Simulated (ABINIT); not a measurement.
# K2PtBr6 (Fm-3m): zone-centre phonons

Aim: the zone-centre modes of K2PtBr6 (Fm-3m).

Program: ABINIT 10.8.3. Level of theory: DFT LDA, scalar-relativistic, plane waves, JTH PAW pseudopotentials. Results are calculated unless marked as measured.

The database entry behind the starting cell is an old determination (1931), so it need not match the best structure at ambient conditions.

**1. The starting structure**

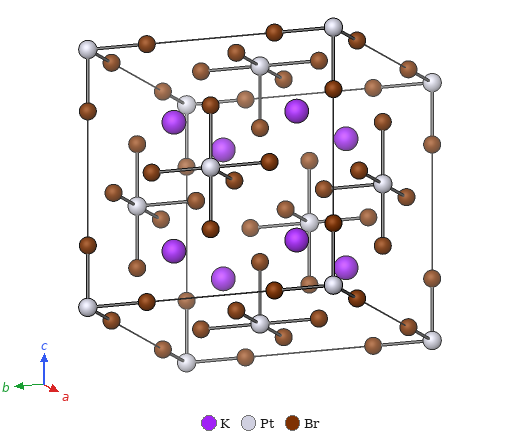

Start, viewed from a free direction; potassium purple, platinum light grey, bromine brown. This picture shows the conventional cell, with its axes. Some periodic images of atoms are drawn too.

**2. A probe with smearing**

A first run with smearing and empty bands tells whether the crystal has a gap, which decides between fixed occupations and smearing later on.

Contents of probe.abi:

```
# ground state
tolvrs 1.0d-08
prtden 1
prtwf 1

# basis, mesh and filling
ecut 18.0
pawecutdg 36.0
ngkpt 4 4 4
nshiftk 1
shiftk 0.0 0.0 0.0
istwfk *1
occopt 7
tsmear 0.005
nband 47
nstep 100
diemac 9.0
prtebands 0
prtgsr 0

# cell and atoms
acell 13.83006493 13.83006493 13.83006493
rprim 
    0.0 0.7071067812 0.7071067812
    0.7071067812 0.0 0.7071067812
    0.7071067812 0.7071067812 0.0
ntypat 3
znucl 19 78 35
natom 9
typat 1 1 2 3 3 3 3 3 3
xred 
    0.25 0.25 0.25
    0.75 0.75 0.75
    0.0 0.0 0.0
    0.7600000000 0.2400000000 0.2400000000
    0.2400000000 0.7600000000 0.2400000000
    0.2400000000 0.7600000000 0.7600000000
    0.7600000000 0.2400000000 0.7600000000
    0.2400000000 0.2400000000 0.7600000000
    0.7600000000 0.7600000000 0.2400000000
pp_dirpath "./pseudo"
pseudos "K.xml, Pt.xml, Br.xml"
```

Launch:

```console
OMP_NUM_THREADS=1 mpirun -n 8 abinit probe.abi > probe.log
```

Numbers of over 12 decimals in the logs are rounded to 6 here.

probe.abo, the main output file:

```text
[banners, grids, parts of the stress and lines that vanish by symmetry left out]
- input  file    -> probe.abi
- output file    -> probe.abo
- root for input  files -> probei
[...]
Symmetries : space group Fm -3 m (#225); Bravais cF (face-center cubic)
[...]
mpw =        6855          nfft =      157464          nkpt =           8
[...]
== DATASET  1 ==================================================================
[...]
cutoff_energies: {ecut:  18.0, pawecutdg:  36.0, }
[...]
ETOT  1  -166.53076182346    -1.665E+02 1.016E-01 3.695E+01
 ETOT  2  -167.01952869160    -4.888E-01 9.427E-03 4.354E+01
 ETOT  3  -166.80355459043     2.160E-01 6.715E-03 5.477E+00
 ETOT  4  -166.83009040221    -2.654E-02 1.234E-03 1.085E+00
 ETOT  5  -166.82967301233     4.174E-04 6.714E-04 2.424E-01
[...]
ETOT 18  -166.82935280727     6.588E-11 2.180E-05 3.636E-08
 ETOT 19  -166.82935280713     1.354E-10 1.304E-05 4.423E-09
 At SCF step   19       nres2   =  4.42E-09 < tolvrs=  1.00E-08 =>converged.
[...]
sigma(1 1)=  8.03267254E-05  sigma(3 2)=  0.00000000E+00
  sigma(2 2)=  8.03267254E-05  sigma(3 1)=  0.00000000E+00
  sigma(3 3)=  8.03267254E-05  sigma(2 1)=  0.00000000E+00
[...]
convergence: {deltae:  1.354E-10, res2:  4.423E-09, residm:  1.304E-05, diffor: null, }
etotal    :  -1.66829353E+02
[...]
sigma(1 1)=  8.03267254E-05  sigma(3 2)=  0.00000000E+00
  sigma(2 2)=  8.03267254E-05  sigma(3 1)=  0.00000000E+00
  sigma(3 3)=  8.03267254E-05  sigma(2 1)=  0.00000000E+00
[...]
- sigma(1 1)=  2.36329385E+00  sigma(3 2)=  0.00000000E+00
- sigma(2 2)=  2.36329385E+00  sigma(3 1)=  0.00000000E+00
- sigma(3 3)=  2.36329385E+00  sigma(2 1)=  0.00000000E+00
[...]
fcart     -1.7475374687E-19  8.7606028087E-20  9.6373526443E-20
           strten      8.0326725386E-05  8.0326725386E-05  8.0326725386E-05
================================================================================

[key lines of the parts left out:]
pressure_GPa:  -2.3633E+00
Total energy DC (eV): -9.58499370149087E+05
```

Run time: 30 s. Hardware: 8 MPI ranks of Arm Neoverse V2, shared host.

Numbers from this step:

```yaml
volume_per_atom: 30.80 Å³
pressure: -2.363 GPa
gap_on_the_k_mesh: 0.8876 eV
```

A gap of 0.89 eV opens on this mesh, so the crystal is taken as an insulator; the printed pressure holds the stress of the finite basis too.

**3. Relaxing the cell and atoms**

The harmonic expansion needs vanishing forces, and a free crystal bears no stress, so cell and atoms are brought to rest. Stress is more sensitive to the basis than forces are: the last 3 Ha under the cutoff are smoothed with ecutsm, and the cutoff is raised above that of the later runs.

Contents of relax.abi:

```
# relaxation
ionmov 2
optcell 2
dilatmx 1.08
ntime 40
tolmxf 1.0d-05
tolvrs 1.0d-14
prtwf 0
prtden 0
chksymtnons 0

# basis, mesh and filling
ecut 24.0
ecutsm 3.0
pawecutdg 48.0
ngkpt 4 4 4
nshiftk 1
shiftk 0.0 0.0 0.0
istwfk *1
occopt 1
nband 35
nstep 100
diemac 9.0
prtebands 0
prtgsr 0

# cell and atoms
acell 13.83006493 13.83006493 13.83006493
rprim 
    0.0 0.7071067812 0.7071067812
    0.7071067812 0.0 0.7071067812
    0.7071067812 0.7071067812 0.0
ntypat 3
znucl 19 78 35
natom 9
typat 1 1 2 3 3 3 3 3 3
xred 
    0.25 0.25 0.25
    0.75 0.75 0.75
    0.0 0.0 0.0
    0.7600000000 0.2400000000 0.2400000000
    0.2400000000 0.7600000000 0.2400000000
    0.2400000000 0.7600000000 0.7600000000
    0.7600000000 0.2400000000 0.7600000000
    0.2400000000 0.2400000000 0.7600000000
    0.7600000000 0.7600000000 0.2400000000
pp_dirpath "./pseudo"
pseudos "K.xml, Pt.xml, Br.xml"
```

Launch:

```console
OMP_NUM_THREADS=1 mpirun -n 8 abinit relax.abi > relax.log
```

relax.abo, the main output file:

```text
[banners, grids, parts of the stress and lines that vanish by symmetry left out]
- input  file    -> relax.abi
- output file    -> relax.abo
- root for input  files -> relaxi
[...]
Symmetries : space group Fm -3 m (#225); Bravais cF (face-center cubic)
[...]
mpw =       13323          nfft =      373248          nkpt =           8
[...]
== DATASET  1 ==================================================================
[...]
cutoff_energies: {ecut:  24.0, pawecutdg:  48.0, }
[...]
ETOT  1  -166.32650187361    -1.663E+02 8.647E-02 3.590E+01
 ETOT  2  -166.90098146958    -5.745E-01 8.038E-03 3.131E+01
 ETOT  3  -166.80928578851     9.170E-02 2.633E-03 7.415E+00
 ETOT  4  -166.82911656505    -1.983E-02 6.745E-04 1.904E+00
 ETOT  5  -166.82923346069    -1.169E-04 1.176E-04 2.814E-01
[...]
At SCF step   33       nres2   =  4.59E-15 < tolvrs=  1.00E-14 =>converged.
[...]
sigma(1 1)=  7.98397761E-05  sigma(3 2)=  0.00000000E+00
  sigma(2 2)=  7.98397761E-05  sigma(3 1)=  0.00000000E+00
  sigma(3 3)=  7.98397761E-05  sigma(2 1)=  0.00000000E+00
[...]
convergence: {deltae:  1.450E-11, res2:  4.589E-15, residm:  9.562E-15, diffor: null, }
etotal    :  -1.66829682E+02
[...]
ETOT  1  -166.83393402206    -1.668E+02 4.888E-05 6.660E-01
[...]
At SCF step   35       nres2   =  2.82E-15 < tolvrs=  1.00E-14 =>converged.
[...]
sigma(1 1)=  6.87950168E-05  sigma(3 2)=  0.00000000E+00
  sigma(2 2)=  6.87950168E-05  sigma(3 1)=  0.00000000E+00
  sigma(3 3)=  6.87950168E-05  sigma(2 1)=  0.00000000E+00
[...]
convergence: {deltae:  5.798E-12, res2:  2.815E-15, residm:  3.199E-18, diffor: null, }
etotal    :  -1.66830803E+02
[...]
ETOT  1  -166.90604068054    -1.669E+02 2.676E-01 1.589E+01
[...]
At SCF step   44       nres2   =  6.08E-15 < tolvrs=  1.00E-14 =>converged.
[...]
sigma(1 1)=  7.78480455E-06  sigma(3 2)=  0.00000000E+00
  sigma(2 2)=  7.78480455E-06  sigma(3 1)=  0.00000000E+00
  sigma(3 3)=  7.78480455E-06  sigma(2 1)=  0.00000000E+00
[...]
convergence: {deltae: -3.951E-12, res2:  6.078E-15, residm:  1.050E-17, diffor: null, }
etotal    :  -1.66833297E+02
[...]
ETOT  1  -166.83371127862    -1.668E+02 1.449E-05 4.264E-02
[...]
At SCF step   28       nres2   =  5.31E-15 < tolvrs=  1.00E-14 =>converged.
[...]
sigma(1 1)=  1.07018325E-05  sigma(3 2)=  0.00000000E+00
  sigma(2 2)=  1.07018325E-05  sigma(3 1)=  0.00000000E+00
  sigma(3 3)=  1.07018325E-05  sigma(2 1)=  0.00000000E+00
[...]
convergence: {deltae: -2.103E-12, res2:  5.311E-15, residm:  9.099E-18, diffor: null, }
etotal    :  -1.66833543E+02
[...]
ETOT  1  -166.87699873989    -1.669E+02 6.881E-02 1.726E+01
[...]
At SCF step   30       nres2   =  5.81E-15 < tolvrs=  1.00E-14 =>converged.
[...]
sigma(1 1)=  1.97693833E-05  sigma(3 2)=  0.00000000E+00
  sigma(2 2)=  1.97693833E-05  sigma(3 1)=  0.00000000E+00
[...]
convergence: {deltae:  6.537E-13, res2:  5.808E-15, residm:  1.015E-18, diffor: null, }
etotal    :  -1.66836243E+02
[...]
ETOT  1  -166.84308668916    -1.668E+02 1.789E-03 3.129E+00
[...]
At SCF step   50       nres2   =  8.42E-15 < tolvrs=  1.00E-14 =>converged.
[...]
convergence: {deltae: -5.912E-12, res2:  8.417E-15, residm:  4.580E-19, diffor: null, }
etotal    :  -1.66836550E+02
[...]
ETOT  1  -166.83695935238    -1.668E+02 2.683E-06 8.867E-02
[...]
At SCF step   42       nres2   =  9.77E-16 < tolvrs=  1.00E-14 =>converged.
[...]
sigma(2 2)=  1.40376954E-06  sigma(3 1)=  0.00000000E+00
  sigma(3 3)=  1.40376954E-06  sigma(2 1)=  0.00000000E+00
[...]
convergence: {deltae:  1.165E-12, res2:  9.769E-16, residm:  1.647E-18, diffor: null, }
etotal    :  -1.66836576E+02
[...]
ETOT  1  -166.83660808639    -1.668E+02 3.605E-08 6.058E-03
[...]
ETOT 26  -166.83657777702    -1.009E-11 1.837E-18 1.080E-13
 ETOT 27  -166.83657777703    -6.168E-12 6.339E-18 5.540E-15
 At SCF step   27       nres2   =  5.54E-15 < tolvrs=  1.00E-14 =>converged.
[...]
sigma(1 1)=  9.78557236E-09  sigma(3 2)=  0.00000000E+00
  sigma(2 2)=  9.78557236E-09  sigma(3 1)=  0.00000000E+00
  sigma(3 3)=  9.78557236E-09  sigma(2 1)=  0.00000000E+00
[...]
convergence: {deltae: -6.168E-12, res2:  5.540E-15, residm:  6.339E-18, diffor: null, }
etotal    :  -1.66836578E+02
[...]
At Broyd/MD step   8, gradients are converged :
[...]
sigma(1 1)=  9.78557236E-09  sigma(3 2)=  0.00000000E+00
  sigma(2 2)=  9.78557236E-09  sigma(3 1)=  0.00000000E+00
  sigma(3 3)=  9.78557236E-09  sigma(2 1)=  0.00000000E+00
[...]
- sigma(1 1)=  2.87901479E-04  sigma(3 2)=  0.00000000E+00
- sigma(2 2)=  2.87901479E-04  sigma(3 1)=  0.00000000E+00
- sigma(3 3)=  2.87901479E-04  sigma(2 1)=  0.00000000E+00
[...]
fcart      3.0194421514E-23 -8.1824631778E-24 -2.3528692645E-23
           strten      9.7855723602E-09  9.7855723585E-09  9.7855723576E-09
================================================================================

[key lines of the parts left out:]
pressure_GPa:  -2.8790E-04
Total energy DC (eV): -9.58499566750534E+05
```

Run time: 11 min. Hardware: 8 MPI ranks.

Step by step:

```tsv
step	energy less that of the first step (eV)	largest force (eV/Å)	volume (Å³)
1	0.0000	0.2587	277.18
2	-0.0305	0.1615	275.19
3	-0.0984	0.3518	265.15
4	-0.1051	0.3146	264.91
5	-0.1785	0.0385	254.69
6	-0.1869	0.0557	249.67
7	-0.1876	0.0135	249.11
8	-0.1876	0.0001	249.04
```

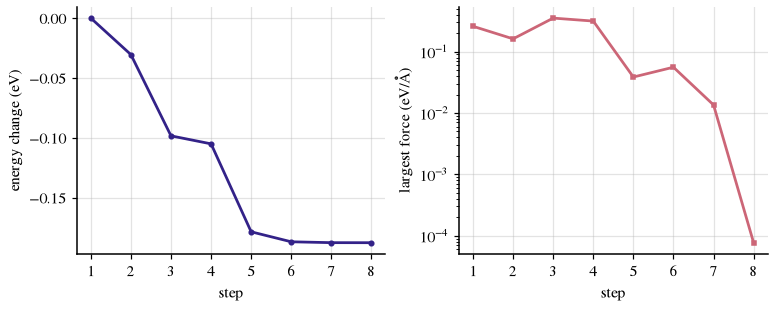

Energy and largest force along the relaxation.

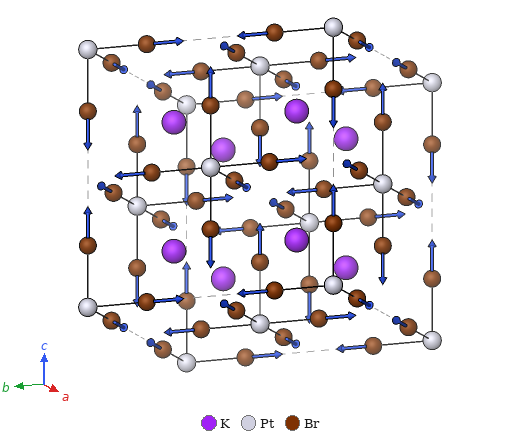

Displacements in the relaxation, exaggerated, measured against the changing cell; the longest in the cell stands for 0.05 Å. Some periodic images of atoms are drawn too.

```tsv
conventional cell, symmetrised	before	after	change
a (Å)	10.350	9.987	-3.5 %
b (Å)	10.350	9.987	-3.5 %
c (Å)	10.350	9.987	-3.5 %
volume (Å³/atom)	30.80	27.67	-10.2 %
```

The atoms that moved most (Å, as changes of fractional coordinates times the final cell):

```tsv
atom	dx	dy	dz	length
Br7	0.000	-0.055	0.000	0.055
Br6	-0.055	0.000	0.000	0.055
Br9	0.000	0.000	-0.055	0.055
Br4	0.055	0.000	0.000	0.055
Br8	0.000	0.000	0.055	0.055
Br5	0.000	0.055	0.000	0.055
```

Final coordinates:

```cif
data_structure
_symmetry_space_group_name_H-M 'P 1'
_symmetry_Int_Tables_number 1
_cell_length_a 7.0620
_cell_length_b 7.0620
_cell_length_c 7.0620
_cell_angle_alpha 60.000
_cell_angle_beta 60.000
_cell_angle_gamma 60.000
_cell_volume 249.04
loop_
_atom_site_label
_atom_site_type_symbol
_atom_site_fract_x
_atom_site_fract_y
_atom_site_fract_z
_atom_site_occupancy
K1 K 0.25000 0.25000 0.25000 1
K2 K 0.75000 0.75000 0.75000 1
Pt3 Pt 0.00000 0.00000 0.00000 1
Br4 Br 0.75451 0.24549 0.24549 1
Br5 Br 0.24549 0.75451 0.24549 1
Br6 Br 0.24549 0.75451 0.75451 1
Br7 Br 0.75451 0.24549 0.75451 1
Br8 Br 0.24549 0.24549 0.75451 1
Br9 Br 0.75451 0.75451 0.24549 1
```

Numbers from this step:

- volume per atom: 27.67 Å³
- pressure: -2.88e-4 GPa

The volume changes by -10.2 % in this run and stands -10.2 % from the first cell.

**4. Ground state**

The response is built on these wavefunctions, so the potential is converged far more tightly than an energy would need. The mesh is shifted off Γ, since shifted meshes converge sums over the zone faster.

Contents of gs.abi:

```
# ground state
tolvrs 1.0d-16
prtden 1
prtwf 1

# basis, mesh and filling
ecut 18.0
pawecutdg 36.0
ngkpt 3 3 3
nshiftk 4
shiftk 
    0.5 0.5 0.5
    0.5 0.0 0.0
    0.0 0.5 0.0
    0.0 0.0 0.5
istwfk *1
occopt 1
nband 35
nstep 100
diemac 9.0
prtebands 0
prtgsr 0

# cell and atoms
acell 13.34533104 13.34533104 13.34533104
rprim 
    0.0 0.7071067812 0.7071067812
    0.7071067812 0.0 0.7071067812
    0.7071067812 0.7071067812 0.0
ntypat 3
znucl 19 78 35
natom 9
typat 1 1 2 3 3 3 3 3 3
xred 
    0.25 0.25 0.25
    0.75 0.75 0.75
    0.0 0.0 0.0
    0.7545075832 0.2454924168 0.2454924168
    0.2454924168 0.7545075832 0.2454924168
    0.2454924168 0.7545075832 0.7545075832
    0.7545075832 0.2454924168 0.7545075832
    0.2454924168 0.2454924168 0.7545075832
    0.7545075832 0.7545075832 0.2454924168
pp_dirpath "./pseudo"
pseudos "K.xml, Pt.xml, Br.xml"
```

Launch:

```console
OMP_NUM_THREADS=1 mpirun -n 4 abinit gs.abi > gs.log
```

gs.abo, the main output file:

```text
[banners, grids, parts of the stress and lines that vanish by symmetry left out]
- input  file    -> gs.abi
- output file    -> gs.abo
- root for input  files -> gsi
[...]
Symmetries : space group Fm -3 m (#225); Bravais cF (face-center cubic)
[...]
mpw =        6164          nfft =      157464          nkpt =           6
[...]
== DATASET  1 ==================================================================
[...]
cutoff_energies: {ecut:  18.0, pawecutdg:  36.0, }
[...]
ETOT  1  -166.44148245550    -1.664E+02 7.890E-02 2.255E+01
 ETOT  2  -166.92823005170    -4.867E-01 3.098E-03 1.890E+01
 ETOT  3  -166.80757392271     1.207E-01 5.627E-03 4.168E+00
 ETOT  4  -166.83368308618    -2.611E-02 1.264E-03 7.764E-01
 ETOT  5  -166.83540241807    -1.719E-03 7.644E-04 2.177E-01
[...]
ETOT 44  -166.83626453271     5.400E-13 1.718E-18 1.960E-16
 ETOT 45  -166.83626453271     6.253E-13 1.087E-18 8.118E-17
 At SCF step   45       nres2   =  8.12E-17 < tolvrs=  1.00E-16 =>converged.
[...]
sigma(1 1)=  6.48367010E-07  sigma(3 2)=  0.00000000E+00
  sigma(2 2)=  6.48367010E-07  sigma(3 1)=  0.00000000E+00
  sigma(3 3)=  6.48367010E-07  sigma(2 1)=  0.00000000E+00
[...]
convergence: {deltae:  6.253E-13, res2:  8.118E-17, residm:  1.087E-18, diffor: null, }
etotal    :  -1.66836265E+02
[...]
sigma(1 1)=  6.48367010E-07  sigma(3 2)=  0.00000000E+00
  sigma(2 2)=  6.48367010E-07  sigma(3 1)=  0.00000000E+00
  sigma(3 3)=  6.48367010E-07  sigma(2 1)=  0.00000000E+00
[...]
- sigma(1 1)=  1.90756160E-02  sigma(3 2)=  0.00000000E+00
- sigma(2 2)=  1.90756160E-02  sigma(3 1)=  0.00000000E+00
- sigma(3 3)=  1.90756160E-02  sigma(2 1)=  0.00000000E+00
[...]
fcart      2.7750850129E-22 -3.3438444880E-31  1.1146148293E-31
           strten      6.4836700955E-07  6.4836700955E-07  6.4836700955E-07
================================================================================

[key lines of the parts left out:]
pressure_GPa:  -1.9076E-02
Total energy DC (eV): -9.58499558226721E+05
```

The job ended after 82 s (4 MPI ranks; 5.5 min of CPU time).

Read from the output:

| Property | Result |
| --- | --- |
| pressure | -0.01908 GPa |

The cell stands at -0.019 GPa, close enough for phonons.

**5. The gap at rest**

Empty bands on the ground state's density check that the gap assumed so far is there in this cell.

Contents of gap.abi:

```
# empty bands on the ground state's density
iscf -2
getden_filepath "gso_DEN"
tolwfr 1.0d-12
nbdbuf 2
prtwf 0

# basis, mesh and filling
ecut 18.0
pawecutdg 36.0
ngkpt 4 4 4
nshiftk 1
shiftk 0.0 0.0 0.0
istwfk *1
occopt 1
nband 39
nstep 100
diemac 9.0
prtebands 0
prtgsr 0

# cell and atoms
acell 13.34533104 13.34533104 13.34533104
rprim 
    0.0 0.7071067812 0.7071067812
    0.7071067812 0.0 0.7071067812
    0.7071067812 0.7071067812 0.0
ntypat 3
znucl 19 78 35
natom 9
typat 1 1 2 3 3 3 3 3 3
xred 
    0.25 0.25 0.25
    0.75 0.75 0.75
    0.0 0.0 0.0
    0.7545075832 0.2454924168 0.2454924168
    0.2454924168 0.7545075832 0.2454924168
    0.2454924168 0.7545075832 0.7545075832
    0.7545075832 0.2454924168 0.7545075832
    0.2454924168 0.2454924168 0.7545075832
    0.7545075832 0.7545075832 0.2454924168
pp_dirpath "./pseudo"
pseudos "K.xml, Pt.xml, Br.xml"
```

Launch:

```console
OMP_NUM_THREADS=1 mpirun -n 4 abinit gap.abi > gap.log
```

gap.abo, the main output file:

```text
[banners, grids, parts of the stress and lines that vanish by symmetry left out]
- input  file    -> gap.abi
- output file    -> gap.abo
- root for input  files -> gapi
[...]
Symmetries : space group Fm -3 m (#225); Bravais cF (face-center cubic)
[...]
mpw =        6183          nfft =      157464          nkpt =           8
[...]
== DATASET  1 ==================================================================
[...]
cutoff_energies: {ecut:  18.0, pawecutdg:  36.0, }
[...]
-outvars: echo values of variables after computation
            acell      1.3345331040E+01  1.3345331040E+01  1.3345331040E+01 Bohr
================================================================================
```

It took 22 s on 4 MPI ranks.

This step gave:

```yaml
gap_on_the_k_mesh: 0.6996 eV
```

In this cell the gap on the mesh is 0.70 eV, indirect (smallest direct 0.73 eV), so fixed occupations hold.

(Part 1 of 3 ends here.)

[Host names and launcher messages were left out of these logs when they were recorded.]

[Logs are printed without paths, hosts, clocks, repeated set-up lines and the standing remarks that a program may print on its own settings, such as how far it seeks lower states.]

[Hosts, paths, dates, database ids (printed as entryN), source tags and the programs' standing remarks are cut or masked in the printed files.]
